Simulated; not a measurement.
## Ga14BiAs17: geometry relaxation (part 1 of 3)

- system: Ga14BiAs17 (defect cell, 32 atoms in the cell)
- method: DFT PBE, scalar-relativistic, plane waves, PAW, no spin polarisation

The structure derives from an entry of the Crystallography Open Database.

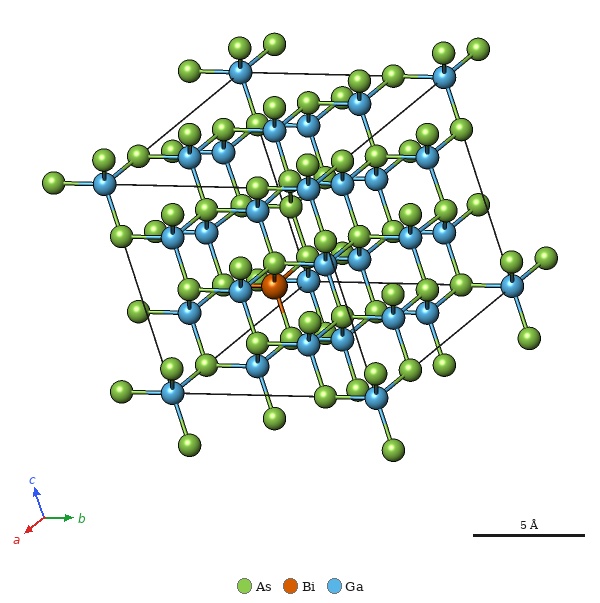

**Figure 1.** The structure as given in the input (ball-and-stick view of the cell of the calculation, seen at an oblique angle; bonded neighbours outside the cell are drawn too).

Input file
```yaml
crystal:
  lattice:
    - [5.7453846591, -5.7453846591, 5.7453846591]
    - [-5.7453846591, 5.7453846591, 5.7453846591]
    - [-5.7453846591, -5.7453846591, -5.7453846591]
  atoms:
    - { symbol: As, position: [0.2460144665, 0.2431051102, 0.494233439] }
    - { symbol: Bi, position: [0.5, 0.25, 0.25] }
    - { symbol: Ga, position: [0.75, 0.25, 0.0] }
    - { symbol: Ga, position: [0.0, 0.5, 0.5] }
    - { symbol: Ga, position: [0.25, 0.5, 0.25] }
    - { symbol: Ga, position: [0.0, 0.25, 0.75] }
    - { symbol: Ga, position: [0.75, 0.75, 0.5] }
    - { symbol: Ga, position: [0.5, 0.5, 0.0] }
    - { symbol: Ga, position: [0.75, 0.5, 0.75] }
    - { symbol: Ga, position: [0.0, 0.75, 0.25] }
    - { symbol: Ga, position: [0.5, 0.0, 0.5] }
    - { symbol: Ga, position: [0.25, 0.75, 0.0] }
    - { symbol: Ga, position: [0.75, 0.0, 0.25] }
    - { symbol: Ga, position: [0.5, 0.75, 0.75] }
    - { symbol: Ga, position: [0.0, 0.0, 0.0] }
    - { symbol: Ga, position: [0.25, 0.0, 0.75] }
    - { symbol: As, position: [0.2396951089, -0.0031289542, 0.489799928] }
    - { symbol: As, position: [0.5, 0.0, 0.25] }
    - { symbol: As, position: [0.75, 0.0, 0.0] }
    - { symbol: As, position: [-0.0014677284, 0.2472419046, 0.5012365288] }
    - { symbol: As, position: [0.244243835, 0.2431168882, 0.2524367924] }
    - { symbol: As, position: [0.0, 0.0, 0.75] }
    - { symbol: As, position: [0.75, 0.5, 0.5] }
    - { symbol: As, position: [0.5, 0.25, 0.0] }
    - { symbol: As, position: [0.75, 0.25, 0.75] }
    - { symbol: As, position: [0.0, 0.5, 0.25] }
    - { symbol: As, position: [0.5, 0.75, 0.5] }
    - { symbol: As, position: [0.25, 0.5, 0.0] }
    - { symbol: As, position: [0.75, 0.75, 0.25] }
    - { symbol: As, position: [0.4966899253, 0.4922074734, 0.7566489246] }
    - { symbol: As, position: [0.0, 0.75, 0.0] }
    - { symbol: As, position: [0.25, 0.75, 0.75] }
  host:
    lattice:
      - [0.0, 2.8726923295, 2.8726923295]
      - [2.8726923295, 0.0, 2.8726923295]
      - [2.8726923295, 2.8726923295, 0.0]
    atoms:
      - { symbol: Ga, position: [0.0, 0.0, 0.0] }
      - { symbol: As, position: [0.25, 0.25, 0.25] }
basis:
  ecutwfc: 420
  xc_grid: 2
kpoints:
  mp_grid: { grid: [2, 2, 2], shift: [0.5, 0.5, 0.5] }
hamiltonian:
  xc: pbe
scf:
  occupations: { method: gaussian, width: 0.02 }
output:
  forces: true
  stress: false
  eigenvalues: true
  charged_corrections: { defect_position: [0.25, 0.25, 0.5] }
  write_density: true
  write_potential: true
  elf: true
  volumetric_format: npy
relax:
  adjacent_minimum: "off"
  f_tol: 0.025
  max_steps: 60
```

Hardware: 8 threads of AMD EPYC (Zen 3), 32 GiB of memory available, shared host.

Launch command:
```bash
dft run input.yaml --threads 8 --pin off --max-ram 22528MiB --backend cpu --events-out ev --progress --plain --runs-dir out
```

Output
```
Engine: dft, x86_64-unknown-linux-gnu
Pseudopotentials: kind: paw
Pseudopotential: As, paw, valence charge 15, recommended cutoff 420 eV (normal), As.paw
Pseudopotential: Bi, paw, valence charge 15, recommended cutoff 420 eV (normal), Bi.paw
Pseudopotential: Ga, paw, valence charge 13, recommended cutoff 420 eV (normal), Ga.paw
Functional definition: PBE
  parameter kappa = 0.804
  parameter beta = 0.06672455060314922
  exchange = pbe_x(kappa = kappa, mu = beta*pi^2/3)
  correlation = pbe_c(beta = beta)
Crystal: 32 atoms, lattice volume = 758.608 Å³
Basis set: ecut = 420 eV, 14771 PW (Γ), exchange–correlation on 144×144×144 points (8 copies of the dense FFT grid, shifted against one another)
Bands: 272, of which v1, the nominal top of the filled ones, is band 226 counted from 1 (225 counted from 0)
Symmetry: 1 space group operations
Space group: P1 (ITA 1), of the structure as read, at distance tolerance 9.1e-5 Å
k-points: 4 of 8 (time reversal used)
Non-local potential: As, projectors of the file, l = 0: 2, l = 1: 2, l = 2: 3, l = 3: 1
Non-local potential: Bi, projectors of the file, l = 0: 2, l = 1: 2, l = 2: 2, l = 3: 2
Non-local potential: Ga, projectors of the file, l = 0: 2, l = 1: 2, l = 2: 3, l = 3: 1
PAW form: soft (Blöchl's): semilocal exchange-correlation on the pseudo side does not see the compensation charge
PAW one-centre angular grid: As, 590 points (default); XC on 64 Gauss nodes
PAW one-centre angular grid: Bi, 590 points (default); XC on 64 Gauss nodes
PAW one-centre angular grid: Ga, 590 points (default); XC on 64 Gauss nodes
Initial density: superposition of atomic densities (neutral atoms: chi_scale 0, normalization atom), corrected by the library's trained network
Initial wavefunctions: pseudopotential atomic-orbital guess
Functional: x = pbe(κ = 0.804, μ = 0.2195149727645171), c = pbe(β = 0.06672455060314922)
SCF iter   1: F=—  HF=-147917.838513 eV  |F-HF|=—  |Δ(HF+E_count)|=         —  Δρ=3.90e-3  dr2=4.59e-1  ethr=1.77e-3  ⟨swp⟩=6.0  Hψ=4200  notcnv=0
preconditioner: auto → Resta (q_TF=auto, 2.503 Å⁻¹)  ε∞=3.6  [insulator: Δε(μ)=0.099 eV  Ē_g=13.866 eV  σ=0.020 eV  W_gap=1.00  n_scr=200 (ndim 8)  ℏωp=22.2 eV  f_vac=0.089  D(μ)=0.09/eV (n_scr^D=0)  ε∞_Penn≈3.6]
SCF iter   2: F=—  HF=-147917.746446 eV  |F-HF|=—  |Δ(HF+E_count)|=   9.21e-2  Δρ=1.77e-3  dr2=3.66e-2  ethr=1.02e-4  ⟨swp⟩=2.5  Hψ=1295  notcnv=0  defer=153
preconditioner: auto → LDOS  [insulator: Δε(μ)=0.048 eV  Ē_g=13.880 eV  σ=0.020 eV  W_gap=0.90  n_scr=200 (ndim 8)  ℏωp=22.2 eV  f_vac=0.088  D(μ)=9.75/eV (n_scr^D=42)  ε∞_Penn≈3.6  β→1.0]
SCF iter   3: F=—  HF=-147917.738964 eV  |F-HF|=—  |Δ(HF+E_count)|=   7.48e-3  Δρ=6.27e-4  dr2=5.97e-3  ethr=8.09e-6  ⟨swp⟩=2.0  Hψ=1870  notcnv=0  defer=153
SCF iter   4: F=—  HF=-147917.737665 eV  |F-HF|=—  |Δ(HF+E_count)|=   1.30e-3  Δρ=2.58e-4  dr2=1.53e-3  ethr=1.32e-6  ⟨swp⟩=2.0  Hψ=1870  notcnv=0  defer=153
SCF iter   5: F=—  HF=-147917.737648 eV  |F-HF|=—  |Δ(HF+E_count)|=   1.77e-5  Δρ=1.14e-4  dr2=2.87e-4  ethr=3.38e-7  ⟨swp⟩=2.0  Hψ=1476  notcnv=0  defer=153
SCF iter   6: F=—  HF=-147917.737635 eV  |F-HF|=—  |Δ(HF+E_count)|=   1.25e-5  Δρ=5.32e-5  dr2=3.84e-5  ethr=6.34e-8  ⟨swp⟩=2.0  Hψ=1840  notcnv=0  defer=153
SCF iter   7: F=-147917.737631 eV  HF=-147917.737637 eV  |F-HF|=5.42e-6  |Δ(HF+E_count)|=   1.22e-6  Δρ=2.04e-5  dr2=6.11e-6  ethr=3.46e-9  ⟨swp⟩=16.0  Hψ=11375  notcnv=0
SCF 1 converged in 7 iterations: F = -147917.737631 eV  dr2 = 6.11e-6
  greatest PAW one-centre occupation: 0.999 electrons in one spin orbital (limit 2), on the As atom at site 0 (counted from 0), in its partial waves of l = 2
relax step   1: F+E_penalty+E_count = -147917.73763113 eV  Δ(F+E_penalty+E_count) = +0.000e0 eV  max|allowed force component| = 2.537e0 eV/Å  Δτ_max = 0.0000 Å  (7 SCF iters, dr2 threshold 1.56e-5 eV, accepted)
Initial density: handed on by an earlier stage of this run
Initial wavefunctions: those handed on with the density
iter 1 solved again at ethr=3.19e-5 eV; its pass at ethr=3.10e-3 eV (dr2=1.44e-1 eV) is discarded
SCF iter   1: F=—  HF=-147919.669934 eV  |F-HF|=—  |Δ(HF+E_count)|=         —  Δρ=4.83e-3  dr2=1.45e-1  ethr=3.19e-5  ⟨swp⟩=2.0  Hψ=3288  notcnv=0  defer=156
preconditioner: auto → Resta (q_TF=auto, 2.503 Å⁻¹)  ε∞=3.6  [insulator: Δε(μ)=0.310 eV  Ē_g=13.886 eV  σ=0.020 eV  W_gap=1.00  n_scr=200 (ndim 8)  ℏωp=22.2 eV  f_vac=0.082  D(μ)=0.00/eV (n_scr^D=0)  ε∞_Penn≈3.6]
SCF iter   2: F=—  HF=-147919.651214 eV  |F-HF|=—  |Δ(HF+E_count)|=   1.87e-2  Δρ=2.66e-3  dr2=3.42e-2  ethr=3.19e-5  ⟨swp⟩=2.2  Hψ=1103  notcnv=0  defer=156
SCF iter   3: F=—  HF=-147919.649463 eV  |F-HF|=—  |Δ(HF+E_count)|=   1.75e-3  Δρ=5.56e-4  dr2=4.43e-3  ethr=7.56e-6  ⟨swp⟩=2.0  Hψ=2020  notcnv=0  defer=156
SCF iter   4: F=—  HF=-147919.648916 eV  |F-HF|=—  |Δ(HF+E_count)|=   5.47e-4  Δρ=1.66e-4  dr2=2.46e-4  ethr=9.80e-7  ⟨swp⟩=2.0  Hψ=1836  notcnv=0  defer=156
SCF iter   5: F=-147919.648968 eV  HF=-147919.648958 eV  |F-HF|=1.06e-5  |Δ(HF+E_count)|=   4.18e-5  Δρ=6.34e-5  dr2=3.03e-5  ethr=2.21e-8  ⟨swp⟩=14.5  Hψ=10291  notcnv=0
SCF 2 converged in 5 iterations: F = -147919.648968 eV  dr2 = 3.03e-5
relax step   2: F+E_penalty+E_count = -147919.64896810 eV  Δ(F+E_penalty+E_count) = -1.911e0 eV  max|allowed force component| = 1.229e0 eV/Å  Δτ_max = 0.1949 Å  (5 SCF iters, dr2 threshold 1.00e-4 eV, accepted)
SCF iter   1: F=—  HF=-147920.189253 eV  |F-HF|=—  |Δ(HF+E_count)|=         —  Δρ=7.29e-3  dr2=2.41e-1  ethr=4.75e-4  ⟨swp⟩=4.0  Hψ=2420  notcnv=0  defer=153
preconditioner: auto → Resta (q_TF=auto, 2.503 Å⁻¹)  ε∞=3.5  [insulator: Δε(μ)=0.436 eV  Ē_g=14.343 eV  σ=0.020 eV  W_gap=1.00  n_scr=200 (ndim 8)  ℏωp=22.6 eV  f_vac=0.082  D(μ)=0.00/eV (n_scr^D=0)  ε∞_Penn≈3.5]
SCF iter   2: F=—  HF=-147920.153157 eV  |F-HF|=—  |Δ(HF+E_count)|=   3.61e-2  Δρ=3.67e-3  dr2=4.90e-2  ethr=5.33e-5  ⟨swp⟩=2.0  Hψ=1282  notcnv=0  defer=156
SCF iter   3: F=—  HF=-147920.152368 eV  |F-HF|=—  |Δ(HF+E_count)|=   7.89e-4  Δρ=9.39e-4  dr2=7.82e-3  ethr=1.08e-5  ⟨swp⟩=2.5  Hψ=1867  notcnv=0  defer=156
SCF iter   4: F=—  HF=-147920.152140 eV  |F-HF|=—  |Δ(HF+E_count)|=   2.27e-4  Δρ=2.66e-4  dr2=5.91e-4  ethr=1.73e-6  ⟨swp⟩=2.0  Hψ=1902  notcnv=0  defer=156
SCF iter   5: F=-147920.152213 eV  HF=-147920.152227 eV  |F-HF|=1.35e-5  |Δ(HF+E_count)|=   8.67e-5  Δρ=9.45e-5  dr2=7.42e-5  ethr=2.09e-8  ⟨swp⟩=14.8  Hψ=10202  notcnv=0
SCF 3 converged in 5 iterations: F = -147920.152213 eV  dr2 = 7.42e-5
relax step   3: F+E_penalty+E_count = -147920.15221345 eV  Δ(F+E_penalty+E_count) = -5.032e-1 eV  max|allowed force component| = 2.957e-1 eV/Å  Δτ_max = 0.2000 Å  (5 SCF iters, dr2 threshold 9.44e-5 eV, accepted)
SCF iter   1: F=—  HF=-147920.188488 eV  |F-HF|=—  |Δ(HF+E_count)|=         —  Δρ=1.84e-3  dr2=1.88e-2  ethr=4.49e-5  ⟨swp⟩=6.0  Hψ=2237  notcnv=0  defer=156
preconditioner: auto → Resta (q_TF=auto, 2.503 Å⁻¹)  ε∞=3.5  [insulator: Δε(μ)=0.422 eV  Ē_g=14.346 eV  σ=0.020 eV  W_gap=1.00  n_scr=200 (ndim 8)  ℏωp=22.6 eV  f_vac=0.083  D(μ)=0.00/eV (n_scr^D=0)  ε∞_Penn≈3.5]
SCF iter   2: F=—  HF=-147920.185170 eV  |F-HF|=—  |Δ(HF+E_count)|=   3.32e-3  Δρ=9.43e-4  dr2=4.13e-3  ethr=4.15e-6  ⟨swp⟩=2.0  Hψ=2182  notcnv=0  defer=156
SCF iter   3: F=—  HF=-147920.184518 eV  |F-HF|=—  |Δ(HF+E_count)|=   6.53e-4  Δρ=1.80e-4  dr2=3.61e-4  ethr=9.13e-7  ⟨swp⟩=2.0  Hψ=1862  notcnv=0  defer=156
SCF iter   4: F=—  HF=-147920.184528 eV  |F-HF|=—  |Δ(HF+E_count)|=   9.73e-6  Δρ=6.68e-5  dr2=4.81e-5  ethr=7.98e-8  ⟨swp⟩=2.0  Hψ=1828  notcnv=0  defer=156
SCF iter   5: F=—  HF=-147920.184530 eV  |F-HF|=—  |Δ(HF+E_count)|=   2.24e-6  Δρ=2.52e-5  dr2=6.23e-6  ethr=1.07e-8  ⟨swp⟩=2.0  Hψ=1816  notcnv=0  defer=156
SCF iter   6: F=-147920.184532 eV  HF=-147920.184532 eV  |F-HF|=5.85e-7  |Δ(HF+E_count)|=   1.99e-6  Δρ=9.48e-6  dr2=9.96e-7  ethr=1.21e-9  ⟨swp⟩=17.0  Hψ=10445  notcnv=0
SCF 4 converged in 6 iterations: F = -147920.184532 eV  dr2 = 9.96e-7
relax step   4: F+E_penalty+E_count = -147920.18453246 eV  Δ(F+E_penalty+E_count) = -3.232e-2 eV  max|allowed force component| = 1.155e-1 eV/Å  Δτ_max = 0.0820 Å  (6 SCF iters, dr2 threshold 5.46e-6 eV, accepted)
SCF iter   1: F=—  HF=-147920.189795 eV  |F-HF|=—  |Δ(HF+E_count)|=         —  Δρ=1.06e-3  dr2=5.43e-3  ethr=7.49e-6  ⟨swp⟩=3.0  Hψ=1943  notcnv=0  defer=156
preconditioner: auto → Resta (q_TF=auto, 2.503 Å⁻¹)  ε∞=3.5  [insulator: Δε(μ)=0.420 eV  Ē_g=14.339 eV  σ=0.020 eV  W_gap=1.00  n_scr=200 (ndim 8)  ℏωp=22.6 eV  f_vac=0.083  D(μ)=0.00/eV (n_scr^D=0)  ε∞_Penn≈3.5]
SCF iter   2: F=—  HF=-147920.188972 eV  |F-HF|=—  |Δ(HF+E_count)|=   8.23e-4  Δρ=5.13e-4  dr2=7.98e-4  ethr=1.20e-6  ⟨swp⟩=2.0  Hψ=1260  notcnv=0  defer=156
SCF iter   3: F=—  HF=-147920.188617 eV  |F-HF|=—  |Δ(HF+E_count)|=   3.55e-4  Δρ=1.43e-4  dr2=1.28e-4  ethr=1.77e-7  ⟨swp⟩=2.0  Hψ=1604  notcnv=0  defer=156
SCF iter   4: F=—  HF=-147920.188625 eV  |F-HF|=—  |Δ(HF+E_count)|=   8.01e-6  Δρ=3.59e-5  dr2=1.13e-5  ethr=2.84e-8  ⟨swp⟩=2.0  Hψ=1836  notcnv=0  defer=156
SCF iter   5: F=—  HF=-147920.188626 eV  |F-HF|=—  |Δ(HF+E_count)|=   9.45e-7  Δρ=1.31e-5  dr2=1.15e-6  ethr=2.49e-9  ⟨swp⟩=2.0  Hψ=1836  notcnv=0  defer=156
SCF iter   6: F=-147920.188627 eV  HF=-147920.188627 eV  |F-HF|=8.03e-9  |Δ(HF+E_count)|=   2.58e-7  Δρ=4.81e-6  dr2=1.89e-7  ethr=1.84e-10  ⟨swp⟩=14.8  Hψ=10231  notcnv=0
SCF 5 converged in 6 iterations: F = -147920.188627 eV  dr2 = 1.89e-7
relax step   5: F+E_penalty+E_count = -147920.18862652 eV  Δ(F+E_penalty+E_count) = -4.094e-3 eV  max|allowed force component| = 4.703e-2 eV/Å  Δτ_max = 0.0219 Å  (6 SCF iters, dr2 threshold 8.34e-7 eV, accepted)
SCF iter   1: F=—  HF=-147920.189988 eV  |F-HF|=—  |Δ(HF+E_count)|=         —  Δρ=4.86e-4  dr2=6.67e-4  ethr=2.24e-6  ⟨swp⟩=3.0  Hψ=1881  notcnv=0  defer=156
preconditioner: auto → Resta (q_TF=auto, 2.503 Å⁻¹)  ε∞=3.5  [insulator: Δε(μ)=0.420 eV  Ē_g=14.337 eV  σ=0.020 eV  W_gap=1.00  n_scr=200 (ndim 8)  ℏωp=22.6 eV  f_vac=0.083  D(μ)=0.00/eV (n_scr^D=0)  ε∞_Penn≈3.5]
SCF iter   2: F=—  HF=-147920.189886 eV  |F-HF|=—  |Δ(HF+E_count)|=   1.03e-4  Δρ=2.41e-4  dr2=1.56e-4  ethr=1.47e-7  ⟨swp⟩=2.0  Hψ=1363  notcnv=0  defer=156
SCF iter   3: F=—  HF=-147920.189898 eV  |F-HF|=—  |Δ(HF+E_count)|=   1.24e-5  Δρ=3.02e-5  dr2=8.59e-6  ethr=3.45e-8  ⟨swp⟩=2.0  Hψ=1836  notcnv=0  defer=156
SCF iter   4: F=—  HF=-147920.189531 eV  |F-HF|=—  |Δ(HF+E_count)|=   3.67e-4  Δρ=1.28e-5  dr2=1.96e-6  ethr=1.90e-9  ⟨swp⟩=2.0  Hψ=1836  notcnv=0  defer=156
SCF iter   5: F=—  HF=-147920.189530 eV  |F-HF|=—  |Δ(HF+E_count)|=   4.39e-7  Δρ=4.09e-6  dr2=1.93e-7  ethr=4.34e-10  ⟨swp⟩=2.0  Hψ=1596  notcnv=0  defer=156
SCF iter   6: F=-147920.189530 eV  HF=-147920.189530 eV  |F-HF|=9.37e-9  |Δ(HF+E_count)|=   3.60e-8  Δρ=1.57e-6  dr2=2.36e-8  ethr=2.21e-11  ⟨swp⟩=13.0  Hψ=7701  notcnv=0
SCF 6 converged in 6 iterations: F = -147920.189530 eV  dr2 = 2.36e-8
relax step   6: F+E_penalty+E_count = -147920.18953034 eV  Δ(F+E_penalty+E_count) = -9.038e-4 eV  max|allowed force component| = 7.797e-3 eV/Å  Δτ_max = 0.0091 Å  (6 SCF iters, accepted)
```

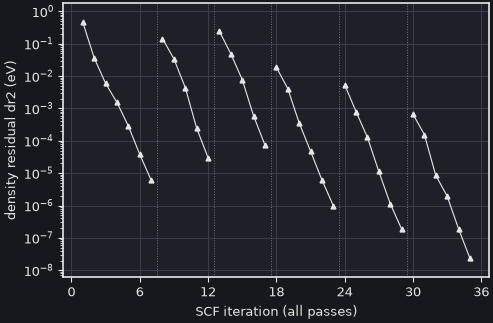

**Figure 2.** Convergence of the self-consistent field: density residual dr2 against the SCF iteration. The dotted lines part the SCF passes of the relaxation: geometry steps, rejected trials and re-solves on a re-selected basis. The 6 passes take 5 to 7 iterations each, 35 in all.

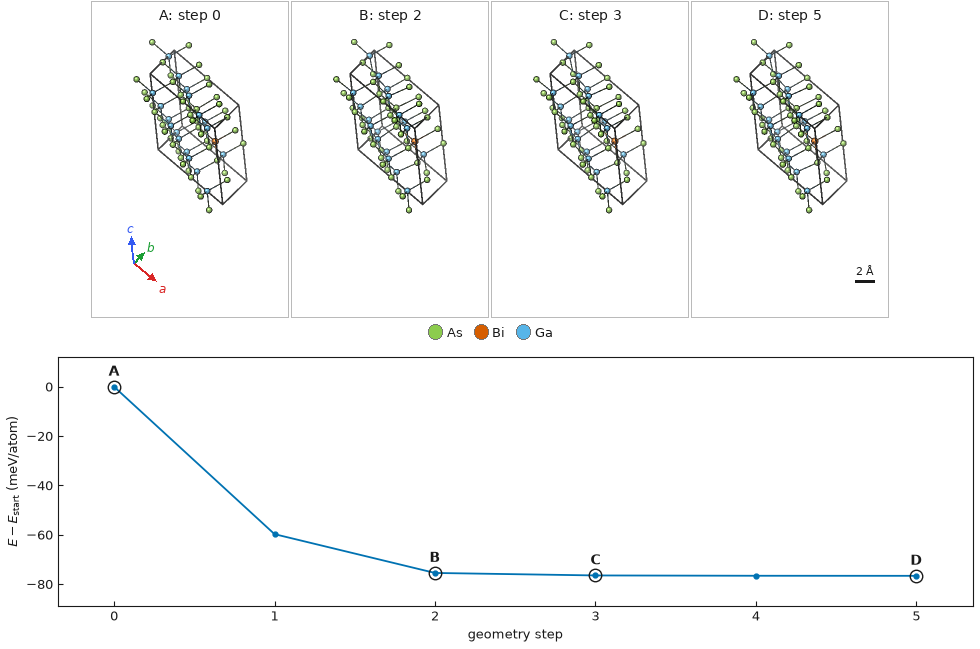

**Figure 3.** Frames of the relaxation (ball-and-stick view of the cell of the calculation (origin shifted), with bonded neighbours outside it, seen slightly off an axis) above the curves, on which the letters mark them (the first geometry is step 0 here and step 1 in the log).

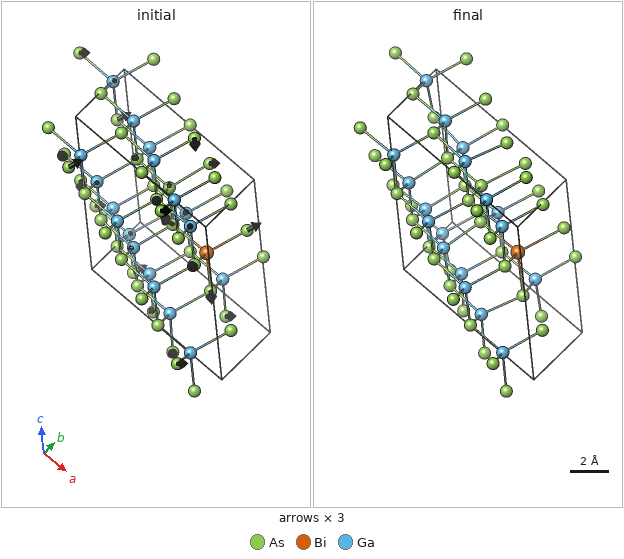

**Figure 4.** Before (left) and after (right) the relaxation, at one scale (ball-and-stick view of the cell of the calculation (origin shifted), with bonded neighbours outside it, seen slightly off an axis). The black arrows give the displacements, magnified 3 times. The atom that moves furthest is As21 (0.38 Å). Largest moves by element: As 0.38 Å, Ga 0.12 Å, Bi 0.06 Å. The cell doesn't change. Distances before and after: Bi2–As18 2.488 → 2.806 Å, Bi2–As21 2.532 → 2.826 Å, As1–As17 2.415 → 2.652 Å, Ga14–As30 2.578 → 2.430 Å. Among the angles that change: As1–As21–Bi2 110.3° → 99.8°, As20–As1–As21 110.1° → 100.2°, Ga5–As21–Ga15 108.6° → 118.4°. The energy falls by 76.6 meV per atom in 5 geometry steps. The largest force component goes from 2.5 to 0.0078 eV/Å. (Atoms are counted from 1 in the order of the input.)

```
SCF converged after 6 iterations
Free energy (F): -147920.189530 eV
Harris-Foulkes:  -147920.189530 eV  (|F-HF|=9.37e-9)
Internal energy: -147920.189530 eV  (E = F + TS)
E sigma→0 (E₀):  -147920.189530 eV
Fermi energy:    8.788059 eV
--- Per-component energies (eV) ---
  E_band       = -5362.223513
  E_kinetic    = 3678.789105
  E_local      = -63016.734397  (includes V_loc(G=0)·N_el)
  E_nonlocal   = -4894.391341
  E_hartree    = 31635.736177
  E_xc         = -2466.294319
  E_vxc        = -2304.466106  (∫ρ·V_xc dr)
  E_paw        = -69703.895193  (= ΣΔE_a)
  E_vpaw       = -2096.890912  (= ΣTr[D̂ρ^β])
  E_aug_tail   = -0.001981  (compensation charges beyond the density's cutoff)
  E_ewald      = -43153.397581
  E_smearing   = -0.000000  (= −TS)
  E_closure    = -0.000000  (closes the sum)
  Σ components = -147920.189530   (vs F -147920.189530, Δ=0.00e0)
```

Time and hardware: the PBE relaxation behind this (32 atoms in its input) took 2.1 min of wall time on 8 threads of AMD EPYC 7R13 (Zen 3). The machine was shared, and the program was a development build.
